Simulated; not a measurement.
## Single-point calculation, with input and output: TiSeS

The run: single-point calculation of TiSeS (P3m1, 3 atoms in the cell). Method and program: DFT, PBE, dispersion d3bj, plane waves, PAW, no spin polarisation.

The structure derives from a Materials Project entry. Figures and captions count atoms from 1; the log counts them from 0 in places.

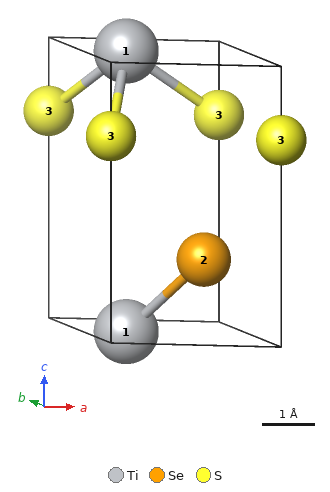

Figure 1. The input geometry (ball-and-stick view of the cell of the calculation, seen slightly off an axis; atoms are numbered from 1 in the order of the input). Near neighbours in the crystal (not all of them lie inside the picture): Ti has 3 S at 2.38 Å and 3 Se at 2.53 Å; Se has 3 Ti at 2.53 Å; S has 3 Ti at 2.38 Å.

Key numbers:

```tsv
quantity	value
outcome	converged
space group (tolerance 0.01 Å)	P3m1 (156)
electrons treated	34
free energy	−8875.6454 eV
Fermi energy	10.574 eV
gap on the k-point mesh	none (metallic)
pressure	2.98 GPa
largest force (length of the vector)	0.001 eV/Å
hardware	1 thread of Arm Neoverse V1, 24 GiB of memory available, shared host
wall time	13 s
peak memory	0.44 GiB
```

Settings chosen away from the usual ones: scf.mixing.algorithm set to msr1; scf.mixing.beta set to 0.5.

Input:
```yaml
crystal:
  lattice:
    - [3.3694829116, 0.0, 0.0]
    - [-1.6847414558, 2.9180577991, 0.0]
    - [0.0, 0.0, 5.5558767244]
  atoms:
    - { symbol: Ti, position: [0.3333333333, 0.6666666667, 0.9855115668] }
    - { symbol: Se, position: [0.6666666667, 0.3333333333, 0.2770462154] }
    - { symbol: S, position: [0.0, 0.0, 0.7374432078] }
basis:
  ecutwfc: 420
kpoints:
  mp_grid: { grid: [12, 12, 8] }
hamiltonian:
  xc: pbe
  dispersion: d3bj
scf:
  occupations: { method: gaussian, width: 0.1 }
  mixing: { algorithm: msr1, beta: 0.5 }
output:
  forces: true
  eigenvalues: true
  stress: true
```

Launch command:
```bash
dft run input.yaml --threads 1 --pin off --max-ram 2560MiB --backend cpu --events-out ev --progress --plain --runs-dir out
```

Log:
```
Engine: dft, aarch64-unknown-linux-gnu
Pseudopotentials: kind: paw
Pseudopotential: Ti, paw, valence charge 12, recommended cutoff 420 eV (normal), Ti.paw
Pseudopotential: Se, paw, valence charge 16, recommended cutoff 420 eV (normal), Se.paw
Pseudopotential: S, paw, valence charge 6, recommended cutoff 420 eV (normal), S.paw
Functional definition: PBE
  parameter kappa = 0.804
  parameter beta = 0.06672455060314922
  exchange = pbe_x(kappa = kappa, mu = beta*pi^2/3)
  correlation = pbe_c(beta = beta)
Crystal: 3 atoms, lattice volume = 54.627 Å³
Basis set: ecut = 420 eV, 1099 PW (Γ), exchange–correlation on 48×48×80 points (8 copies of the dense FFT grid, shifted against one another)
Bands: 21, of which v1, the nominal top of the filled ones, is band 17 counted from 1 (16 counted from 0)
Symmetry: 6 space group operations
Space group: P3m1 (ITA 156), of the structure as read, at distance tolerance 3.8e-5 Å
k-points: 131 of 1152 (time reversal used)
Non-local potential: Ti, projectors of the file, l = 0: 3, l = 1: 2, l = 2: 3, l = 3: 1
Non-local potential: Se, projectors of the file, l = 0: 2, l = 1: 2, l = 2: 3, l = 3: 1
Non-local potential: S, projectors of the file, l = 0: 2, l = 1: 2, l = 2: 2
PAW form: soft (Blöchl's): semilocal exchange-correlation on the pseudo side does not see the compensation charge
PAW one-centre angular grid: Ti, 590 points (default); XC on 64 Gauss nodes
PAW one-centre angular grid: Se, 590 points (default); XC on 64 Gauss nodes
PAW one-centre angular grid: S, 110 points (default); XC on 64 Gauss nodes
Initial density: superposition of atomic densities (neutral atoms: chi_scale 0, normalization atom), corrected by the library's trained network
Initial wavefunctions: pseudopotential atomic-orbital guess
Functional: x = pbe(κ = 0.804, μ = 0.2195149727645171), c = pbe(β = 0.06672455060314922)
SCF iter   1: F=—  HF=-8875.647849 eV  |F-HF|=—  |Δ(HF+E_count)|=         —  Δρ=3.67e-3  dr2=1.84e-2  ethr=1.77e-3  ⟨swp⟩=5.0  Hψ=12047  notcnv=0
preconditioner: auto → Kerker (q_TF=auto, 2.521 Å⁻¹)  [metal: Δε(μ)=0.043 eV  Ē_g=7.324 eV  σ=0.100 eV  W_gap=0.23  n_scr=22 (ndim 8)  ℏωp=20.1 eV  f_vac=0.006  D(μ)=0.73/eV (n_scr^D=2)]
SCF iter   2: F=—  HF=-8875.645939 eV  |F-HF|=—  |Δ(HF+E_count)|=   1.91e-3  Δρ=2.15e-3  dr2=3.42e-3  ethr=5.43e-5  ⟨swp⟩=1.2  Hψ=3829  notcnv=0
SCF iter   3: F=—  HF=-8875.645632 eV  |F-HF|=—  |Δ(HF+E_count)|=   3.08e-4  Δρ=9.92e-4  dr2=1.69e-3  ethr=1.01e-5  ⟨swp⟩=2.2  Hψ=3320  notcnv=0
SCF iter   4: F=—  HF=-8875.645504 eV  |F-HF|=—  |Δ(HF+E_count)|=   1.28e-4  Δρ=4.43e-4  dr2=4.08e-4  ethr=4.97e-6  ⟨swp⟩=1.3  Hψ=2786  notcnv=0
SCF iter   5: F=—  HF=-8875.645448 eV  |F-HF|=—  |Δ(HF+E_count)|=   5.56e-5  Δρ=1.24e-4  dr2=3.28e-5  ethr=1.20e-6  ⟨swp⟩=2.2  Hψ=3334  notcnv=0
SCF iter   6: F=—  HF=-8875.645392 eV  |F-HF|=—  |Δ(HF+E_count)|=   5.66e-5  Δρ=5.45e-5  dr2=3.39e-6  ethr=9.65e-8  ⟨swp⟩=2.9  Hψ=4920  notcnv=0
SCF iter   7: F=—  HF=-8875.645392 eV  |F-HF|=—  |Δ(HF+E_count)|=   3.05e-7  Δρ=1.36e-5  dr2=1.44e-7  ethr=9.96e-9  ⟨swp⟩=2.0  Hψ=3527  notcnv=0
SCF iter   8: F=-8875.645392 eV  HF=-8875.645392 eV  |F-HF|=5.16e-9  |Δ(HF+E_count)|=   7.36e-8  Δρ=5.59e-6  dr2=2.73e-8  ethr=2.94e-10  ⟨swp⟩=4.1  Hψ=8850  notcnv=0
SCF 1 converged in 8 iterations: F = -8875.645392 eV  dr2 = 2.73e-8
  greatest PAW one-centre occupation: 1.000 electrons in one spin orbital (limit 2), on the Se atom at site 1 (counted from 0), in its partial waves of l = 2
SCF converged after 8 iterations
Free energy (F): -8875.645392 eV
Harris-Foulkes:  -8875.645392 eV  (|F-HF|=5.16e-9)
Internal energy: -8875.641555 eV  (E = F + TS)
E sigma→0 (E₀):  -8875.643474 eV
Entropy (-TS):   -0.003837 eV (-1.279 meV/atom)
Fermi energy:    10.574394 eV
--- Per-component energies (eV) ---
  E_band       = -518.063952
  E_kinetic    = 501.198318
  E_local      = -3611.232921  (includes V_loc(G=0)·N_el)
  E_nonlocal   = -560.697325
  E_hartree    = 1709.425170
  E_xc         = -301.200380
  E_vxc        = -310.835362  (∫ρ·V_xc dr)
  E_paw        = -3558.307801  (= ΣΔE_a)
  E_vpaw       = 44.658517  (= ΣTr[D̂ρ^β])
  E_aug_tail   = -0.000450  (compensation charges beyond the density's cutoff)
  E_ewald      = -3053.457484
  E_disp       = -1.368681  (pairwise vdW)
  E_smearing   = -0.003837  (= −TS)
  E_closure    = -0.000000  (closes the sum)
  Σ components = -8875.645392   (vs F -8875.645392, Δ=0.00e0)
--- Forces (eV/Å), atoms counted from 1 ---
  atom   1  Ti     0.00000000    -0.00000000    -0.00064802
  atom   2  Se     0.00000000     0.00000000     0.00049408
  atom   3  S      0.00000000    -0.00000000     0.00025388
  max |Σ_I F_I| component: 9.99e-5 eV/Å
--- Stress (GPa, compression-positive) ---
        2.988348       0.000000      -0.000000
        0.000000       2.988348      -0.000000
       -0.000000      -0.000000       2.973248
  P = ⅓ Tr σ = 2.9833 GPa (29.833 kbar)
--- Band table (eV; the first three rows and the last of 131) ---
  k-point 0: bands = ["-46.8181", "-36.7797", "-36.7797", "-36.7636", "-36.7636", "-36.7552", "-23.0738", "-23.0332", "-23.0332", "-3.9085", "-1.9074", "4.5137", "7.9087", "7.9087", "10.7721", "11.1442", "11.1442", "11.1980", "11.1980", "11.4886", "13.9632"]
  k-point 1: bands = ["-46.8181", "-36.7797", "-36.7797", "-36.7636", "-36.7636", "-36.7552", "-23.0739", "-23.0332", "-23.0332", "-3.8533", "-2.0184", "4.7148", "7.9205", "7.9205", "10.2552", "11.1107", "11.1107", "11.1648", "11.1648", "11.7335", "14.0532"]
  k-point 2: bands = ["-46.8181", "-36.7797", "-36.7797", "-36.7636", "-36.7636", "-36.7552", "-23.0740", "-23.0332", "-23.0332", "-3.6915", "-2.3067", "5.2691", "7.9501", "7.9501", "9.3155", "10.9839", "10.9839", "11.1399", "11.1399", "11.9651", "14.2655"]
  k-point 130: bands = ["-46.8019", "-36.7778", "-36.7778", "-36.7644", "-36.7639", "-36.7534", "-23.1394", "-23.1350", "-23.0368", "-1.7193", "-1.5994", "5.6890", "5.7712", "6.6251", "6.9001", "8.3460", "8.3846", "11.9388", "11.9448", "11.9551", "14.2917"]
```

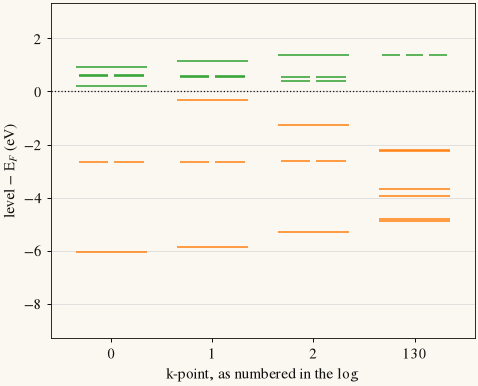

Figure 2. Kohn–Sham levels near the Fermi level (dotted) at the few k-points that the log prints; levels within 0.02 eV of each other stand side by side. The system is metallic on the full mesh.
